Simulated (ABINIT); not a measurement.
# Elastic calculation, with input and output: WC (part 1 of 2)

System: WC (2 atoms in the cell).
Method: Kohn-Sham DFT of a periodic cell, PBEsol, PseudoDojo NC SR PBEsol v0.4.1 standard, no spin polarisation (ABINIT 10.8.3).

The structure derives from a Materials Project entry.

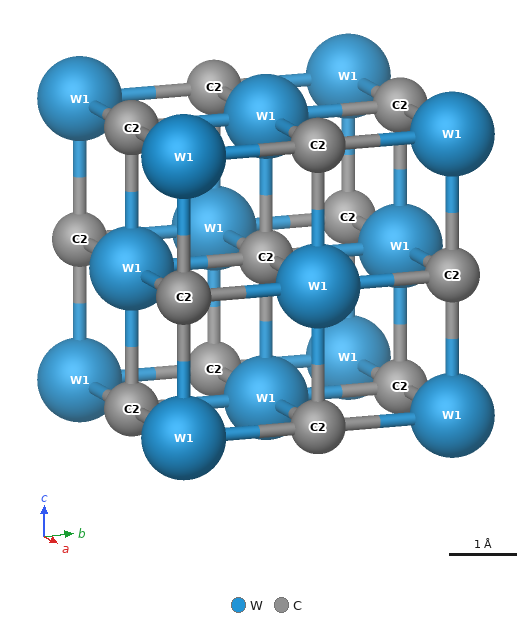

**Figure 1.** The structure as given in the input (ball-and-stick view of the cell 4 times as large as that of the calculation, set on its symmetry axes, seen slightly off an axis; atoms are numbered from 1 in the order of the input). An atom can appear more than once, as a periodic image. Near neighbours in the periodic cell (some may lie outside the picture): W has 6 C at 2.17 Å; C has 6 W at 2.17 Å.

**Input**
```
# Datasets
ndtset 2

# Pseudopotentials
pp_dirpath "./"
pseudos "W.upf, C.upf"

# Structure
acell 3.0749473034 3.0749473034 3.0749473034 Angstrom
rprim
     0.0000000000     0.7071067812     0.7071067812
     0.7071067812     0.0000000000     0.7071067812
     0.7071067812     0.7071067812     0.0000000000
ntypat 2
znucl 74 6
natom 2
typat 1 2
chkprim 0
chksymtnons 0
tolsym 1.0e-6
xred
            0.0            0.0            0.0
            1/2            1/2            1/2

# Plane-wave basis
ecut 41.0
ecutsm 0.5

# k points
ngkpt 6 6 6
nshiftk 4
shiftk
     0.5000000000     0.5000000000     0.5000000000
     0.5000000000     0.0000000000     0.0000000000
     0.0000000000     0.5000000000     0.0000000000
     0.0000000000     0.0000000000     0.5000000000

# Exchange and correlation
ixc -116133

# Bands and occupations
nband 17
occopt 3
tsmear 0.05 eV

# SCF cycle
nstep 80

# Output
prteig 0
prtebands 0
prtwf 0
prtden 0
prtpot 0

# Dataset 1: ground state
kptopt1 1
tolvrs1 1.0e-15
prtwf1 1
tolwfr1 1.0e-14
nbdbuf1 4
nline1 6

# Dataset 2: response at q = 0 to atomic displacements, strain
rfphon2 1
rfstrs2 3
rfatpol2 1 2
rfdir2 1 1 1
getwfk2 1
kptopt2 2
nqpt2 1
qpt2 0.0 0.0 0.0
tolvrs2 1.0e-9
```

**File mrgddb.in**
```
merged_DDB
WC
2
runo_DS1_DDB
runo_DS2_DDB
```

**File anaddb.abi**
```
ddb_filepath "merged_DDB"
output_file "anaddb.abo"
outdata_prefix "ana"
asr 1
chneut 0
dipdip 0
dieflag 0
enunit 0
elaflag 3
instrflag 1
eivec 1
nph1l 1
qph1l 0.0 0.0 0.0 1.0
```

Launched with:
```bash
mpirun --bind-to none -np 4 abinit run.abi > log 2>&1
mrgddb < mrgddb.in > mrgddb.log 2>&1
anaddb anaddb.abi > anaddb.log 2>&1
```

**The program's output**
```
.Version 10.8.3 of ABINIT
 DATASET    1 : space group Fm -3 m (#225); Bravais cF (face-center cubic)
================================================================================
 Values of the parameters that define the memory need for DATASET  1.
     intxc =       0    ionmov =       0      iscf =       7    lmnmax =       8
     lnmax =       8     mgfft =      36  mpssoang =       4    mqgrid =    3001
     natom =       2  nloc_mem =       1    nspden =       1   nspinor =       1
    nsppol =       1      nsym =      48    n1xccc =    2501    ntypat =       2
    occopt =       3   xclevel =       2
       mpw =        1762          nfft =       46656          nkpt =          28
================================================================================
================================================================================

 DATASET    2 : space group Fm -3 m (#225); Bravais cF (face-center cubic)
================================================================================
 Values of the parameters that define the memory need for DATASET  2 (RF).
     intxc =       0      iscf =       7    lmnmax =       8     lnmax =       8
     mgfft =      36  mpssoang =       4    mqgrid =    3001     natom =       2
  nloc_mem =       1    nspden =       1   nspinor =       1    nsppol =       1
      nsym =      48    n1xccc =    2501    ntypat =       2    occopt =       3
   xclevel =       2
      nfft =       46656          nkpt =         432
================================================================================
================================================================================

--------------------------------------------------------------------------------
------------- Echo of variables that govern the present computation ------------
--------------------------------------------------------------------------------
 -outvars: echo values of preprocessed input variables --------
            acell      5.8108082550E+00  5.8108082550E+00  5.8108082550E+00 Bohr
              amu      1.83850000E+02  1.20110000E+01
          chkprim           0
      chksymtnons           0
             ecut      4.10000000E+01 Hartree
           ecutsm      5.00000000E-01 Hartree
           getwfk1          0
           getwfk2          1
              ixc     -116133
           jdtset        1    2
                       outvar_i_n : Printing only first  50 k-points.
           kptopt1          1
           kptopt2          2
         kptrlatt        6   -6    6     -6    6    6     -6   -6    6
          kptrlen      4.93063431E+01
            natom           2
            nband1         17
            nband2         17
           nbdbuf1          4
           nbdbuf2          2
           ndtset           2
            ngfft          36      36      36
             nkpt1         28
             nkpt2        432
            nline1          6
            nline2          4
             nqpt1          0
             nqpt2          1
            nstep          80
             nsym          48
           ntypat           2
                       prtocc : prtvol=0, do not print more k-points.
           occopt           3
        optdriver1          0
        optdriver2          1
           prtden           0
        prtebands           0
           prteig           0
            prtwf1          1
            prtwf2          0
           rfphon1          0
           rfphon2          1
           rfstrs1          0
           rfstrs2          3
            rprim      0.0000000000E+00  7.0710678120E-01  7.0710678120E-01
                       7.0710678120E-01  0.0000000000E+00  7.0710678120E-01
                       7.0710678120E-01  7.0710678120E-01  0.0000000000E+00
           shiftk      5.00000000E-01  5.00000000E-01  5.00000000E-01
          spgroup         225
           tolsym      1.00000000E-06
           tolvrs1     1.00000000E-15
           tolvrs2     1.00000000E-09
           tolwfr1     1.00000000E-14
           tolwfr2     0.00000000E+00
           tsmear      1.83746611E-03 Hartree
            typat      1  2
                       outvars : Printing only first  50 k-points.
           xangst      0.0000000000E+00  0.0000000000E+00  0.0000000000E+00
                       2.1743160901E+00  2.1743160901E+00  2.1743160901E+00
            xcart      0.0000000000E+00  0.0000000000E+00  0.0000000000E+00
                       4.1088619214E+00  4.1088619214E+00  4.1088619214E+00
             xred      0.0000000000E+00  0.0000000000E+00  0.0000000000E+00
                       5.0000000000E-01  5.0000000000E-01  5.0000000000E-01
            znucl       74.00000    6.00000

================================================================================

 chkinp: Checking input parameters for consistency, jdtset=   1.

 chkinp: Checking input parameters for consistency, jdtset=   2.

================================================================================
== DATASET  1 ==================================================================

--- !DatasetInfo
iteration_state: {dtset: 1, }
dimensions: {natom: 2, nkpt: 28, mband: 17, nsppol: 1, nspinor: 1, nspden: 1, mpw: 1762, }
cutoff_energies: {ecut:  41.0, pawecutdg:  -1.0, }
electrons: {nelect:   1.80000000E+01, charge:   0.00000000E+00, occopt:   3.00000000E+00, tsmear:   1.83746611E-03, }
meta: {optdriver: 0, ionmov: 0, optcell: 0, iscf: 7, paral_kgb: 0, }
...

 Real(R)+Recip(G) space primitive vectors, cartesian coordinates (Bohr,Bohr^-1):
 R(1)=  0.0000000  4.1088619  4.1088619  G(1)= -0.1216882  0.1216882  0.1216882
 R(2)=  4.1088619  0.0000000  4.1088619  G(2)=  0.1216882 -0.1216882  0.1216882
 R(3)=  4.1088619  4.1088619  0.0000000  G(3)=  0.1216882  0.1216882 -0.1216882
 Unit cell volume ucvol=  1.3873775E+02 bohr^3
 Angles (23,13,12)=  6.00000000E+01  6.00000000E+01  6.00000000E+01 degrees

 getcut: wavevector=  0.0000  0.0000  0.0000  ngfft=  36  36  36
         ecut(hartree)=     41.000   => boxcut(ratio)=   2.14936

--- Pseudopotential description ------------------------------------------------
- pspini: atom type   1  psp file is ./W.upf
  74.00000  14.00000  180301                  znucl, zion, pspdat
12 -116133 3 -1 1396                          pspcod,pspxc,lmax,lloc,mmax
     nproj     2     2     2     2

- pspini: atom type   2  psp file is ./C.upf
   6.00000   4.00000  180301                  znucl, zion, pspdat
12 -116133 1 -1 1248                          pspcod,pspxc,lmax,lloc,mmax
     nproj     2     2     0     0

   2.85529726E+02                                ecore*ucvol(ha*bohr**3)
--------------------------------------------------------------------------------

================================================================================

--- !BeginCycle
iteration_state: {dtset: 1, }
solver: {iscf: 7, nstep: 80, nline: 6, wfoptalg: 0, }
tolerances: {tolwfr: 1.00E-14, tolvrs: 1.00E-15, }
...

     iter   Etot(hartree)      deltaE(h)  residm     vres2
 ETOT  1  -81.635156424087    -8.164E+01 7.261E-02 9.116E+02
 ETOT  2  -81.528894176282     1.063E-01 7.326E-05 1.668E+03
 ETOT  3  -81.820741880399    -2.918E-01 4.879E-03 6.512E-01
 ETOT  4  -81.820831580477    -8.970E-05 3.839E-06 1.999E-01
 ETOT  5  -81.820849327020    -1.775E-05 2.521E-06 5.366E-02
 ETOT  6  -81.820857518654    -8.192E-06 1.377E-07 8.386E-03
 ETOT  7  -81.820859008323    -1.490E-06 5.204E-08 6.418E-05
 ETOT  8  -81.820859020031    -1.171E-08 3.866E-10 1.538E-07
 ETOT  9  -81.820859020057    -2.537E-11 1.035E-12 9.041E-10
 ETOT 10  -81.820859020056     3.126E-13 9.995E-15 2.162E-11
 ETOT 11  -81.820859020056     4.263E-14 9.984E-15 1.635E-12
 ETOT 12  -81.820859020056    -4.263E-14 9.960E-15 8.757E-14
 ETOT 13  -81.820859020057    -7.816E-13 9.787E-15 3.473E-15
 ETOT 14  -81.820859020057     4.832E-13 9.745E-15 3.891E-18

 At SCF step   14  max residual=  9.75E-15 < tolwfr=  1.00E-14 AND vres2   =  3.89E-18 < tolvrs=  1.00E-15 =>converged.

 Cartesian components of stress tensor (hartree/bohr^3)
  sigma(1 1)=  9.86960024E-06  sigma(3 2)=  0.00000000E+00
  sigma(2 2)=  9.86960024E-06  sigma(3 1)=  0.00000000E+00
  sigma(3 3)=  9.86960024E-06  sigma(2 1)=  0.00000000E+00

--- !ResultsGS
iteration_state: {dtset: 1, }
comment   : Summary of ground state results
lattice_vectors:
- [  0.0000000,   4.1088619,   4.1088619, ]
- [  4.1088619,   0.0000000,   4.1088619, ]
- [  4.1088619,   4.1088619,   0.0000000, ]
lattice_lengths: [   5.81081,    5.81081,    5.81081, ]
lattice_angles: [ 60.000,  60.000,  60.000, ] # degrees, (23, 13, 12)
lattice_volume:   1.3873775E+02
convergence: {deltae:  4.832E-13, res2:  3.891E-18, residm:  9.745E-15, diffor: null, }
etotal    :  -8.18208590E+01
entropy   :   0.00000000E+00
fermie    :   6.95400786E-01
cartesian_stress_tensor: # hartree/bohr^3
- [  9.86960024E-06,   0.00000000E+00,   0.00000000E+00, ]
- [  0.00000000E+00,   9.86960024E-06,   0.00000000E+00, ]
- [  0.00000000E+00,   0.00000000E+00,   9.86960024E-06, ]
pressure_GPa:  -2.9037E-01
xred      :
- [  0.0000E+00,   0.0000E+00,   0.0000E+00,  W]
- [  5.0000E-01,   5.0000E-01,   5.0000E-01,  C]
cartesian_forces: # hartree/bohr
- [ -0.00000000E+00,  -0.00000000E+00,  -0.00000000E+00, ]
- [ -0.00000000E+00,  -0.00000000E+00,  -0.00000000E+00, ]
force_length_stats: {min:   0.00000000E+00, max:   0.00000000E+00, mean:   0.00000000E+00, }
...

 Integrated electronic density in atomic spheres:
 ------------------------------------------------
 Atom  Sphere_radius  Integrated_density
    1        2.00000         10.20003111
    2        2.00000          4.16076030
================================================================================

 ----iterations are completed or convergence reached----

 Mean square residual over all n,k,spin=   52.609E-16; max=  97.450E-16
 reduced coordinates (array xred) for    2 atoms
       0.000000000000      0.000000000000      0.000000000000
       0.500000000000      0.500000000000      0.500000000000
 rms dE/dt=  0.0000E+00; max dE/dt=  0.0000E+00; dE/dt below (all hartree)
    1       0.000000000000      0.000000000000      0.000000000000
    2       0.000000000000      0.000000000000      0.000000000000

 cartesian coordinates (angstrom) at end:
    1      0.00000000000000     0.00000000000000     0.00000000000000
    2      2.17431609006679     2.17431609006679     2.17431609006679

 cartesian forces (hartree/bohr) at end:
    1     -0.00000000000000    -0.00000000000000    -0.00000000000000
    2     -0.00000000000000    -0.00000000000000    -0.00000000000000
 frms,max,avg= 0.0000000E+00 0.0000000E+00   0.000E+00  0.000E+00  0.000E+00 h/b

 cartesian forces (eV/Angstrom) at end:
    1     -0.00000000000000    -0.00000000000000    -0.00000000000000
    2     -0.00000000000000    -0.00000000000000    -0.00000000000000
 frms,max,avg= 0.0000000E+00 0.0000000E+00   0.000E+00  0.000E+00  0.000E+00 e/A
 length scales=  5.810808255025  5.810808255025  5.810808255025 bohr
              =  3.074947303400  3.074947303400  3.074947303400 angstroms
 Fermi (or HOMO) energy (hartree) =   0.69540   Average Vxc (hartree)=  -0.52883
 Eigenvalues (hartree) for nkpt=  28  k points:
 kpt#   1, nband= 17, wtk=  0.02778, kpt= -0.0833 -0.1667  0.0000 (reduced coord)
  -2.06845   -0.75026   -0.74659   -0.74622    0.13912    0.51935    0.55015    0.56581
   0.60133    0.65784    0.70222    0.74629    0.81425    0.99782    1.11292    1.39623
   1.42121
      occupation numbers for kpt#   1
   2.00000    2.00000    2.00000    2.00000    2.00000    2.00000    2.00000    2.00000
   2.00000    2.00000    0.04773    0.00000    0.00000    0.00000    0.00000    0.00000
   0.00000
 prteigrs : prtvol=0 or 1, do not print more k-points.

--- !EnergyTerms
iteration_state     : {dtset: 1, }
comment             : Components of total free energy in Hartree
kinetic             :  2.44859239953970E+01
hartree             :  8.39066259516220E+00
xc                  : -1.86355783284357E+01
Ewald energy        : -6.65659289450739E+01
psp_core            :  2.05805365202046E+00
local_psp           : -4.39565596785265E+01
non_local_psp       :  1.24028193167648E+01
internal            : -8.18206073926917E+01
'-kT*entropy'       : -2.51627365068168E-04
total_energy        : -8.18208590200567E+01
total_energy_eV     : -2.22645899777272E+03
band_energy         : -4.08909397757941E+00
...

 Cartesian components of stress tensor (hartree/bohr^3)
  sigma(1 1)=  9.86960024E-06  sigma(3 2)=  0.00000000E+00
  sigma(2 2)=  9.86960024E-06  sigma(3 1)=  0.00000000E+00
  sigma(3 3)=  9.86960024E-06  sigma(2 1)=  0.00000000E+00

-Cartesian components of stress tensor (GPa)         [Pressure= -2.9037E-01 GPa]
- sigma(1 1)=  2.90373664E-01  sigma(3 2)=  0.00000000E+00
- sigma(2 2)=  2.90373664E-01  sigma(3 1)=  0.00000000E+00
- sigma(3 3)=  2.90373664E-01  sigma(2 1)=  0.00000000E+00

================================================================================
== DATASET  2 ==================================================================

--- !DatasetInfo
iteration_state: {dtset: 2, }
dimensions: {natom: 2, nkpt: 432, mband: 17, nsppol: 1, nspinor: 1, nspden: 1, mpw: 1762, }
cutoff_energies: {ecut:  41.0, pawecutdg:  -1.0, }
electrons: {nelect:   1.80000000E+01, charge:   0.00000000E+00, occopt:   3.00000000E+00, tsmear:   1.83746611E-03, }
meta: {optdriver: 1, rfphon: 1, rfstrs: 3, }
...

 mkfilename : getwfk/=0, take file _WFK from output of DATASET   1.

 Real(R)+Recip(G) space primitive vectors, cartesian coordinates (Bohr,Bohr^-1):
 R(1)=  0.0000000  4.1088619  4.1088619  G(1)= -0.1216882  0.1216882  0.1216882
 R(2)=  4.1088619  0.0000000  4.1088619  G(2)=  0.1216882 -0.1216882  0.1216882
 R(3)=  4.1088619  4.1088619  0.0000000  G(3)=  0.1216882  0.1216882 -0.1216882
 Unit cell volume ucvol=  1.3873775E+02 bohr^3
 Angles (23,13,12)=  6.00000000E+01  6.00000000E+01  6.00000000E+01 degrees
 setup1 : take into account q-point for computing boxcut.

 getcut: wavevector=  0.0000  0.0000  0.0000  ngfft=  36  36  36
         ecut(hartree)=     41.000   => boxcut(ratio)=   2.14936
--------------------------------------------------------------------------------

 symkchk : k-point set has full space-group symmetry.

 ==>  initialize data related to q vector <==

 The list of irreducible perturbations for this q vector is:
    1)    idir= 1    ipert=   1
    2)    idir= 1    ipert=   2
    3)    idir= 1    ipert=   5
    4)    idir= 2    ipert=   5
    5)    idir= 3    ipert=   5
    6)    idir= 1    ipert=   6
    7)    idir= 2    ipert=   6
    8)    idir= 3    ipert=   6

================================================================================
```
